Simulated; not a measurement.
## EuAl2Si2: parallel and opposed starts

A self-consistent run ends on one state, which hangs on the start. Several orders of EuAl2Si2 are therefore started and their energies compared.

Main program and level: unnamed code; PBEsol with U = 7.8 eV on Eu f; plane-wave spin-polarised DFT, collinear, default PAW files, self-consistent single point.

In doubt: couplings from runs with rigid moments are approximate, which bears on exchange couplings and what follows from them.

### 1. Starting point

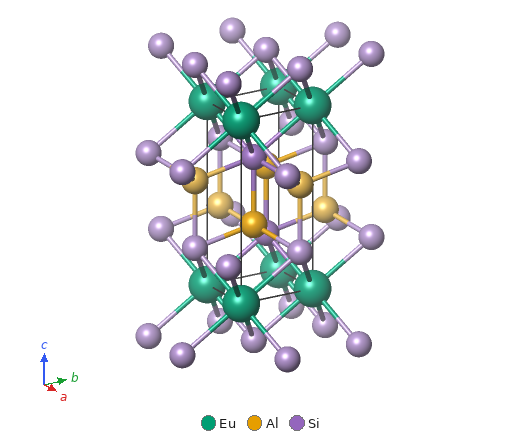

Start, viewed slightly off an axis; europium teal, aluminium orange, silicon purple. Some periodic images of atoms are drawn too.

### 2. Start 1: ferro +

A self-consistent run from these starting moments shows which magnetic state they lead to.

All moments start parallel, the simplest order.

input.yaml

```yaml
crystal:
  lattice:
    - [4.181, 0.0, 0.0]
    - [-2.0905, 3.6208522132, 0.0]
    - [0.0, 0.0, 7.259]
  atoms:
    - { symbol: Eu, position: [0.0, 0.0, 0.0], spin: 7.0 }
    - { symbol: Al, position: [0.3333333333, 0.6666666667, 0.6298] }
    - { symbol: Al, position: [0.6666666667, 0.3333333333, 0.3702] }
    - { symbol: Si, position: [0.3333333333, 0.6666666667, 0.2617] }
    - { symbol: Si, position: [0.6666666667, 0.3333333333, 0.7383] }
magnetization:
  spin_polarized: true
kpoints:
  mp_grid: { grid: [12, 12, 6] }
hamiltonian:
  xc: pbesol
  hubbard:
    sites: [{ species: Eu, l: f, u_eff: 7.8 }]
    projectors: ortho-atomic
scf:
  occupations: { method: fermi_dirac, width: 0.05 }
  lower_state_search: "off"
checkpoint:
  write: ground.run
  compress: false
  write_wavefunctions: false
  write_every: 100000
```

The run is started by

```sh
dft run input.yaml --threads 4 --pin off --max-ram 8192MiB --backend cpu --events-out ev --progress --plain --runs-dir out
```

Numbers of over 12 decimals in the logs are rounded to 6 here.

Output:

```text
Engine: dft, aarch64-unknown-linux-gnu
Pseudopotentials: kind: paw
Pseudopotential: Eu, paw, valence charge 17, recommended cutoff 420 eV (normal), Eu.paw
Pseudopotential: Al, paw, valence charge 3, recommended cutoff 420 eV (normal), Al.paw
Pseudopotential: Si, paw, valence charge 4, recommended cutoff 420 eV (normal), Si.paw
Functional definition: PBEsol
  exchange = pbesol_x
  correlation = pbesol_c
Crystal: 5 atoms, lattice volume = 109.892 Å³
Basis set: ecut = 420 eV, 2071 PW (Γ)
Bands: 24, of which v1, the nominal top of the filled ones, is band 16 counted from 1 (15 counted from 0)
Symmetry: 12 space group operations
Space group: P-3m1 (ITA 164), of the structure as read, at distance tolerance 4.8e-5 Å
Magnetic group: BNS 164.85 (UNI 1315), of the structure as read, at distance tolerance 4.8e-5 Å
k-points: 100 of 864
Non-local potential: Eu, projectors of the file, l = 0: 3, l = 1: 2, l = 2: 2, l = 3: 3
Non-local potential: Al, projectors of the file, l = 0: 2, l = 1: 2, l = 2: 1
Non-local potential: Si, projectors of the file, l = 0: 2, l = 1: 2, l = 2: 2
PAW form: soft (Blöchl's): semilocal exchange-correlation on the pseudo side does not see the compensation charge
PAW frozen core: Eu, regenerated for the run's functional, and the local potential with it (the file was generated under x = pbe(κ = 0.804, μ = 0.219515), c = pbe(β = 0.066725))
PAW frozen core: Al, regenerated for the run's functional, and the local potential with it (the file was generated under x = pbe(κ = 0.804, μ = 0.219515), c = pbe(β = 0.066725))
PAW frozen core: Si, regenerated for the run's functional, and the local potential with it (the file was generated under x = pbe(κ = 0.804, μ = 0.219515), c = pbe(β = 0.066725))
PAW one-centre angular grid: Eu, 590 points (default); XC on 64 Gauss nodes
PAW one-centre angular grid: Al, 110 points (default); XC on 64 Gauss nodes
PAW one-centre angular grid: Si, 110 points (default); XC on 64 Gauss nodes
Initial density: superposition of atomic densities (chi_scale 0.1, normalization cell)
Starting moments: Σ|m| = 7 μB on 1 of 5 sites
Initial wavefunctions: pseudopotential atomic-orbital guess
Functional: x = pbesol(κ = 0.804, μ = 0.123457), c = pbesol(β = 0.046)
SCF iter   1: F=—  HF=-10956.425053 eV  |F-HF|=—  |Δ(HF+E_count)|=         —  Δρ=1.96e-1 (↑1.96e-1 ↓1.48e-1)  dr2=4.41e0  dr2_m=2.96e1  M=7.086 μB ∫|m|=7.553 μB  β_m=1.00  ethr=3.10e-3  ⟨swp⟩=6.8  Hψ=27141  notcnv=0
preconditioner: auto → Kerker (q_TF=auto, 2.209 Å⁻¹)  [metal: Δε(μ)=0.005 eV  Ē_g=9.339 eV  σ=0.050 eV  W_gap=0.03  n_scr=22 (ndim 8)  ℏωp=18.1 eV  f_vac=0.000  D(μ)=0.60/eV (n_scr^D=2)]
spin=Collinear: Kerker preconditioning applied to the charge; magnetization (m = ρ↑ − ρ↓) channel mixes plain (no charge-response kernel on spin).
SCF iter   2: F=—  HF=-10948.324258 eV  |F-HF|=—  |Δ(HF+E_count)|=    8.10e0  Δρ=3.52e-2 (↑3.52e-2 ↓1.89e-2)  dr2=1.61e0  dr2_m=5.56e-1  M=7.029 μB ∫|m|=7.365 μB  β_m=1.00  ethr=3.10e-3  ⟨swp⟩=3.1  Hψ=13208  notcnv=0  defer=333
SCF iter   3: F=—  HF=-10951.512401 eV  |F-HF|=—  |Δ(HF+E_count)|=    3.19e0  Δρ=8.14e-3 (↑8.14e-3 ↓6.77e-3)  dr2=3.99e-1  dr2_m=5.69e-3  M=7.024 μB ∫|m|=7.270 μB  β_m=1.00  ethr=3.10e-3  ⟨swp⟩=3.0  Hψ=10237  notcnv=0  defer=337
SCF iter   4: F=—  HF=-10954.267473 eV  |F-HF|=—  |Δ(HF+E_count)|=    2.76e0  Δρ=5.83e-3 (↑5.83e-3 ↓2.82e-3)  dr2=2.92e-2  dr2_m=1.26e-2  M=7.024 μB ∫|m|=7.233 μB  β_m=0.30  ethr=1.29e-3  ⟨swp⟩=3.4  Hψ=10313  notcnv=0  defer=337
SCF iter   5: F=—  HF=-10956.441938 eV  |F-HF|=—  |Δ(HF+E_count)|=    2.17e0  Δρ=4.73e-3 (↑1.33e-3 ↓4.73e-3)  dr2=2.93e-2  dr2_m=6.37e-3  M=7.026 μB ∫|m|=7.231 μB  β_m=1.00  ethr=9.44e-5  ⟨swp⟩=2.6  Hψ=10948  notcnv=0  defer=312
SCF iter   6: F=—  HF=-10957.200150 eV  |F-HF|=—  |Δ(HF+E_count)|=   7.58e-1  Δρ=4.67e-3 (↑4.67e-3 ↓1.19e-3)  dr2=1.38e-2  dr2_m=8.09e-3  M=7.021 μB ∫|m|=7.207 μB  β_m=0.30  ethr=9.44e-5  ⟨swp⟩=3.4  Hψ=10313  notcnv=0  defer=312
SCF iter   7: F=—  HF=-10957.511246 eV  |F-HF|=—  |Δ(HF+E_count)|=   3.11e-1  Δρ=1.61e-3 (↑1.20e-3 ↓1.61e-3)  dr2=9.17e-4  dr2_m=1.81e-3  M=7.023 μB ∫|m|=7.212 μB  β_m=1.00  ethr=4.45e-5  ⟨swp⟩=2.2  Hψ=9813  notcnv=0  defer=313
SCF iter   8: F=—  HF=-10957.658850 eV  |F-HF|=—  |Δ(HF+E_count)|=   1.48e-1  Δρ=8.35e-4 (↑8.35e-4 ↓4.96e-4)  dr2=1.89e-4  dr2_m=4.31e-4  M=7.024 μB ∫|m|=7.211 μB  β_m=0.30  ethr=2.96e-6  ⟨swp⟩=2.0  Hψ=8486  notcnv=0  defer=313
SCF iter   9: F=—  HF=-10957.720559 eV  |F-HF|=—  |Δ(HF+E_count)|=   6.17e-2  Δρ=6.35e-4 (↑4.34e-4 ↓6.35e-4)  dr2=1.41e-4  dr2_m=2.61e-4  M=7.025 μB ∫|m|=7.212 μB  β_m=1.00  ethr=6.10e-7  ⟨swp⟩=2.5  Hψ=8427  notcnv=0  defer=313
SCF iter  10: F=—  HF=-10957.752206 eV  |F-HF|=—  |Δ(HF+E_count)|=   3.16e-2  Δρ=5.89e-4 (↑5.89e-4 ↓1.67e-4)  dr2=1.51e-4  dr2_m=1.42e-4  M=7.024 μB ∫|m|=7.211 μB  β_m=0.30  ethr=4.55e-7  ⟨swp⟩=2.0  Hψ=8220  notcnv=0  defer=310
Mixer restart at iter 10: flushing history
spin-set hold released at iteration 10 (settled: charge residual and site-moment steps within their bounds): the magnetisation degrees of freedom join the quasi-Newton model from the next iteration; the mixer history was flushed
SCF iter  11: F=—  HF=-10957.766477 eV  |F-HF|=—  |Δ(HF+E_count)|=   1.43e-2  Δρ=2.53e-4 (↑2.21e-4 ↓2.53e-4)  dr2=4.85e-6  dr2_m=5.63e-5  M=7.025 μB ∫|m|=7.211 μB  β_m=0.65  ethr=4.55e-7  ⟨swp⟩=2.0  Hψ=7543  notcnv=0  defer=310
SCF iter  12: F=—  HF=-10957.781553 eV  |F-HF|=—  |Δ(HF+E_count)|=   1.51e-2  Δρ=1.04e-3 (↑1.04e-3 ↓1.07e-4)  dr2=7.86e-4  dr2_m=3.28e-4  M=7.024 μB ∫|m|=7.208 μB  β_m=0.51  ethr=1.56e-8  ⟨swp⟩=3.3  Hψ=12326  notcnv=0  defer=310
SCF iter  13: F=—  HF=-10957.781108 eV  |F-HF|=—  |Δ(HF+E_count)|=   4.44e-4  Δρ=1.83e-4 (↑1.83e-4 ↓1.26e-4)  dr2=2.50e-6  dr2_m=2.41e-5  M=7.024 μB ∫|m|=7.210 μB  β_m=0.75  ethr=1.56e-8  ⟨swp⟩=3.5  Hψ=11052  notcnv=0  defer=310
SCF iter  14: F=—  HF=-10957.781122 eV  |F-HF|=—  |Δ(HF+E_count)|=   1.32e-5  Δρ=5.68e-5 (↑5.68e-5 ↓2.75e-5)  dr2=7.67e-7  dr2_m=1.77e-6  M=7.025 μB ∫|m|=7.210 μB  β_m=0.88  ethr=8.06e-9  ⟨swp⟩=2.1  Hψ=7513  notcnv=0  defer=310
SCF iter  15: F=-10957.781122 eV  HF=-10957.781122 eV  |F-HF|=5.64e-10  |Δ(HF+E_count)|=   3.91e-7  Δρ=1.27e-6 (↑1.27e-6 ↓1.20e-6)  dr2=5.87e-9  dr2_m=8.49e-10  M=7.025 μB ∫|m|=7.210 μB  ethr=3.23e-10  ⟨swp⟩=10.2  Hψ=27471  notcnv=0
SCF 1 converged in 15 iterations: F = -10957.781122 eV  dr2 = 5.87e-9
  greatest PAW one-centre occupation: 1.000 electrons in one spin orbital (limit 2), on the Eu atom at site 0 (counted from 0), in its partial waves of l = 0
SCF converged after 15 iterations
Magnetization: 7.0246 μB (19.0123 up, 11.9877 down)
Absolute magnetization: 7.2102 μB (∫|ρ↑−ρ↓|, with the PAW one-centre terms)
Spin contamination: 0.0225 ħ² per cell (⟨S²⟩ above its minimum at these occupations)
Per-site moments (μB) at R_I (Å): [(6.895135, 1.267101), (-0.0087128, 1.047396), (-0.0087128, 1.047396), (-0.022199, 1.047396), (-0.022199, 1.047396)]
Free energy (F): -10957.781122 eV
Harris-Foulkes:  -10957.781122 eV  (|F-HF|=5.64e-10)
Internal energy: -10957.776641 eV  (E = F + TS)
E sigma→0 (E₀):  -10957.778882 eV
Entropy (-TS):   -0.004481 eV (-0.896 meV/atom)
Fermi energy:    7.807247 eV
--- Per-component energies (eV) ---
  E_band       = -23.207815
  E_kinetic    = 474.706837
  E_local      = -2720.140563  (includes V_loc(G=0)·N_el)
  E_nonlocal   = 555.680615
  E_hartree    = 1142.911216
  E_xc         = -362.378027
  E_vxc        = -352.203889  (∫ρ·V_xc dr)
  E_hubbard    = 0.248834  (on-site DFT+U / exact-exchange correction)
  E_vhub       = -26.617515  (the Hubbard potential's part of the band-sum identity)
  E_paw        = -8198.015364  (= ΣΔE_a)
  E_vpaw       = -240.455441  (= ΣTr[D̂ρ^β])
  E_aug_tail   = 0.000009  (compensation charges beyond the density's cutoff)
  E_ewald      = -1851.478428
  E_core_change = 0.688230  (= ΣΔE_core)
  E_smearing   = -0.004481  (= −TS)
  E_closure    = 0.000000  (closes the sum)
  Σ components = -10957.781122   (vs F -10957.781122, Δ=0.00e0)
Occupation matrices written to <dir>
```

Run time: 16 s. Hardware: 4 threads of Arm Neoverse V2, shared host; peak memory 0.79 GiB.

Site moment by atom:

```csv
atom,site moment (μB)
Eu1,6.90
Al2,-0.01
Al3,-0.01
Si4,-0.02
Si5,-0.02
```

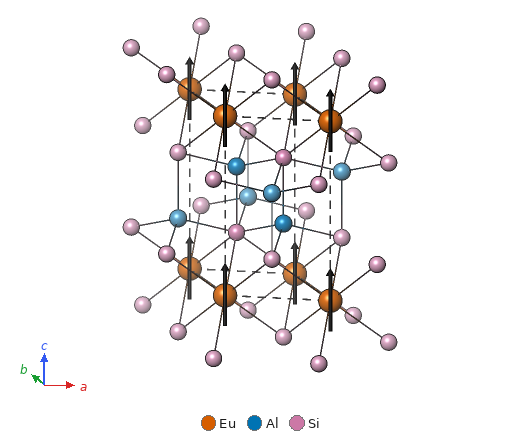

Site moment as arrows, the longest 6.90 μB. Up and down stand for the sign. Arrows give size and sign along the axis of quantisation, drawn up and down the page. Some periodic images of atoms are drawn too.

The run ends ferromagnetic, with moments up to 6.90 μB.

### 3. Run 2 (antiferro q=(0,1/2,0) +−)

Wavevectors q are in fractions of the reciprocal vectors of the first cell as typed.

Now an order with opposed moments, at the same cutoff and smearing.

The cell is doubled to 10 atoms to hold this order.

input.yaml, the sections that differ from step 2:

```yaml
crystal:
  lattice:
    - [4.181, 0.0, 0.0]
    - [-4.181, 7.2417044264, 0.0]
    - [0.0, 0.0, 7.259]
  atoms:
    - { symbol: Eu, position: [0.0, 0.0, 0.0], spin: 7.0 }
    - { symbol: Eu, position: [0.0, 0.5, 0.0], spin: -7.0 }
    - { symbol: Al, position: [0.3333333333, 0.3333333334, 0.6298] }
    - { symbol: Al, position: [0.3333333333, 0.8333333333, 0.6298] }
    - { symbol: Al, position: [0.6666666667, 0.1666666666, 0.3702] }
    - { symbol: Al, position: [0.6666666667, 0.6666666666, 0.3702] }
    - { symbol: Si, position: [0.3333333333, 0.3333333334, 0.2617] }
    - { symbol: Si, position: [0.3333333333, 0.8333333333, 0.2617] }
    - { symbol: Si, position: [0.6666666667, 0.1666666666, 0.7383] }
    - { symbol: Si, position: [0.6666666667, 0.6666666666, 0.7383] }
kpoints:
  mp_grid: { grid: [12, 6, 6] }
# magnetization, hamiltonian, scf, checkpoint: as in step 2
```

Output:

```text
[...]
Crystal: 10 atoms, lattice volume = 219.785 Å³
Basis set: ecut = 420 eV, 4225 PW (Γ)
Bands: 48, of which v1, the nominal top of the filled ones, is band 31 counted from 1 (30 counted from 0)
Symmetry: 4 space group operations
[...]
k-points: 134 of 432
[...]
Starting moments: Σ|m| = 14 μB on 2 of 10 sites
Starting magnetic order: antiferromagnet; a translation exchanges its spin sublattices: spin-degenerate at every k-point
[...]
WARN: the translation (0, 0.5, 0) carries every atom to within crystal.symmetry.tolerance of an atom of its element with the starting moment reversed, but both spin channels are solved: site 2 translated lies 7.07e-11 (fractional; 3.62e-10 Å) from site 3 (counted from 0 in this solve's list of atoms, which can differ from the deck's where the deck declares a space group, asks for a supercell or sets defects), and one [...]
SCF iter   1: F=—  HF=-21912.974968 eV  |F-HF|=—  |Δ(HF+E_count)|=         —  Δρ=1.74e-1 (↑1.74e-1 ↓1.74e-1)  dr2=8.90e0  dr2_m=5.92e1  M=-0.000 μB ∫|m|=14.912 μB  β_m=1.00  ethr=3.10e-3  ⟨swp⟩=7.5  Hψ=66830  notcnv=0  defer=853
[...]
SCF iter  15: F=-21915.558535 eV  HF=-21915.558535 eV  |F-HF|=2.47e-9  |Δ(HF+E_count)|=   7.94e-7  Δρ=1.10e-6 (↑1.10e-6 ↓1.10e-6)  dr2=6.88e-9  dr2_m=1.38e-9  M=-0.000 μB ∫|m|=14.350 μB  ethr=1.61e-10  ⟨swp⟩=21.3  Hψ=113007  notcnv=0
SCF 1 converged in 15 iterations: F = -21915.558535 eV  dr2 = 6.88e-9
[...]
SCF converged after 15 iterations
Magnetization: -0.0000 μB (31.0000 up, 31.0000 down)
Absolute magnetization: 14.3517 μB (∫|ρ↑−ρ↓|, with the PAW one-centre terms)
[...]
Per-site moments (μB) at R_I (Å): [(6.897640, 1.267101), (-6.897640, 1.267101), (-0.00139392, 1.047396), (0.00139392, 1.047396), (0.00139392, 1.047396), (-0.00139392, 1.047396), (0.00215143, 1.047396), (-0.00215143, 1.047396), (-0.00215143, 1.047396), (0.00215143, 1.047396)]
Free energy (F): -21915.558535 eV
[...]
Internal energy: -21915.550323 eV  (E = F + TS)
E sigma→0 (E₀):  -21915.554429 eV
Entropy (-TS):   -0.008212 eV (-0.821 meV/atom)
Fermi energy:    7.822572 eV
[...]
Occupation matrices written to <dir>
```

The job ended after 94 s (4 threads; peak memory 2.6 GiB).

Site moment by atom:

```csv
atom,site moment (μB)
Eu1,6.90
Eu2,-6.90
Al3,0.00
Al4,0.00
Al5,0.00
Al6,0.00
Si7,0.00
Si8,0.00
Si9,0.00
Si10,0.00
```

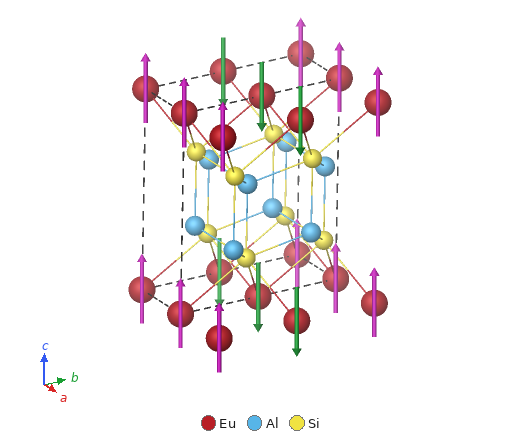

Site moment as arrows, the longest 6.90 μB. Up and down stand for the sign. Arrows give size and sign along the axis of quantisation, drawn up and down the page. The two directions have two colours. Bonds to atoms that aren't drawn are left out. 2×1×1 cells are drawn. Some periodic images of atoms are drawn too.

The run ends antiferromagnetic, with moments up to 6.90 μB, 0.371 meV an atom above the first run in free energy.

### 4. The states side by side

Lowest of the starts tried; no proof of the ground state. Ranking, by row:

```csv
typed order,final state,order kept,energy over the lowest (meV an atom),energy (meV a magnetic atom),largest moment (μB),net moment (μB a cell),atoms
ferro +,ferromagnetic,yes,0,0,6.895,7.025,5
"antiferro q=(0,1/2,0) +-",antiferromagnetic,yes,0.371,1.854,6.898,0,10
```

### 5. Summary of results

| Item | Value |
| --- | --- |
| lowest state found | ferromagnetic (typed ferro +) |
| largest site moment in that state | 6.90 μB |
| net moment a cell in that state | 7.02 μB |
| next state | antiferromagnetic, 1.85 meV a magnetic atom higher |

What this shows: Of the runs that finished, the ferromagnetic state from the start «ferro +» lies lowest, with moments up to 6.90 μB, 1.9 meV a magnetic atom below the next, an antiferromagnetic state. The two lowest states lie so close that the mesh, the functional or spin–orbit coupling could swap them. The moments on Eu change by no more than 1 % between the orders, so they keep their size. A coupling run on the lowest state with moments reads a negative rotation (-1.9 meV a cell at q = (0.00, 0.00, -0.50) of its cell, a point of a coarse mesh), so another order, collinear or not, may lie lower; for orders in the ranking the self-consistent energies outweigh this reading.

To bear in mind: Only free energies at a smearing of 0.05 eV are compared; with states at the Fermi level the differences shift at zero width. Only 2 distinct end states were reached, which is no proof of the ground state: further patterns and wavevectors are not in the ranking. The cell is a database entry; whether it is the phase that this substance takes at low temperature was not checked, so the results belong to this structure alone. The program's own search for lower states was off in the run that this rests on. The 4f shell is half filled, so it carries no orbital moment to first order.

[Logs and program files are shortened in this print: banners, set-up blocks, solver, clock and traceback lines can be left out without a mark of their own.]

[Logs are printed without paths, hosts, clocks, repeated set-up lines and the standing remarks that a program may print on its own settings, such as how far it seeks lower states.]

[Hosts, paths, dates, database ids (printed as entryN), source tags and the programs' standing remarks are cut or masked in the printed files.]

[Where a cell is said to come from a database of computed structures, the database is the Materials Project.]
